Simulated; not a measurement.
# Lattice thermal conductivity of ZnSe from first principles

Stilleite (ZnSe), cubic, space group F4̄3m (No. 216); a = 5.567 Å. LDA force constants from the program, at the computed lattice constants; third-order terms from a 3 × 3 × 3 supercell, between atoms up to 4.8 Å apart, 19 × 19 × 19 phonon wavevectors.

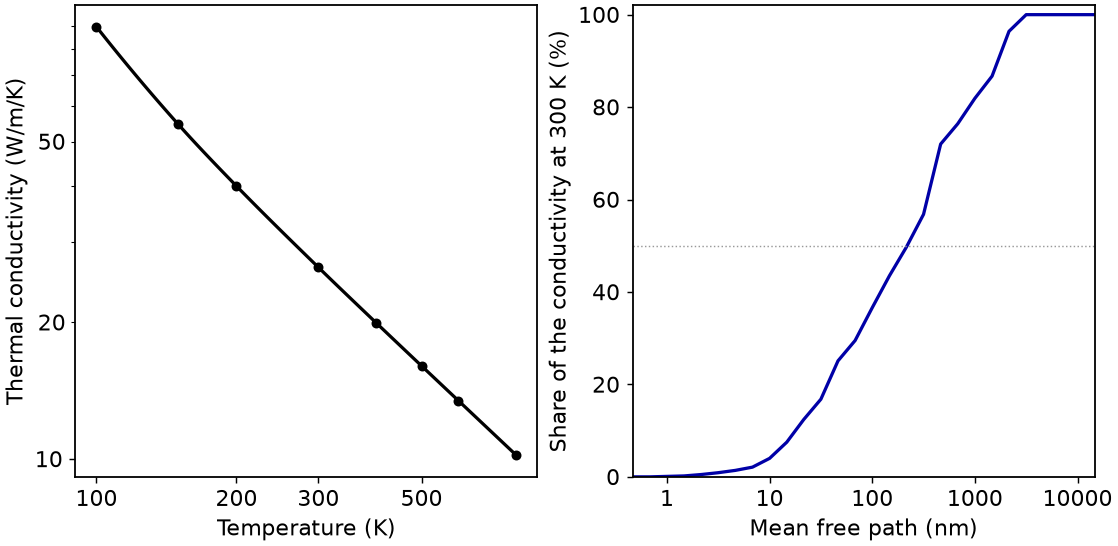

At 300 K the lattice conducts 26 W/m/K. From 300 K up the conductivity falls as T to the power −0.97, close to the 1/T that scattering between three phonons gives. In the relaxation-time approximation half of the heat at 300 K is carried by phonons with mean free paths under 220 nm. A film or grain of 200 nm would therefore conduct clearly worse than the bulk. Steps at the longest paths come from the finite mesh of wavevectors. Three-phonon scattering and scattering by natural isotopes are included, solved beyond the relaxation-time approximation. Four-phonon processes, which would lower the values, aren't included, nor are surfaces and defects, which limit real samples at low temperature.

Measured cost: 26 min on 1 × NVIDIA GB200 (shared by up to 2 runs) with 18 threads of Arm Neoverse V2, shared host (finite-displacement phonons and thermal conductivity, LDA, ZnSe, 2 atoms in the unit cell, k-mesh 12×12×12, cutoff 420 eV, q-mesh 6×6×6, third-order supercell 3×3×3, dense mesh 19×19×19).
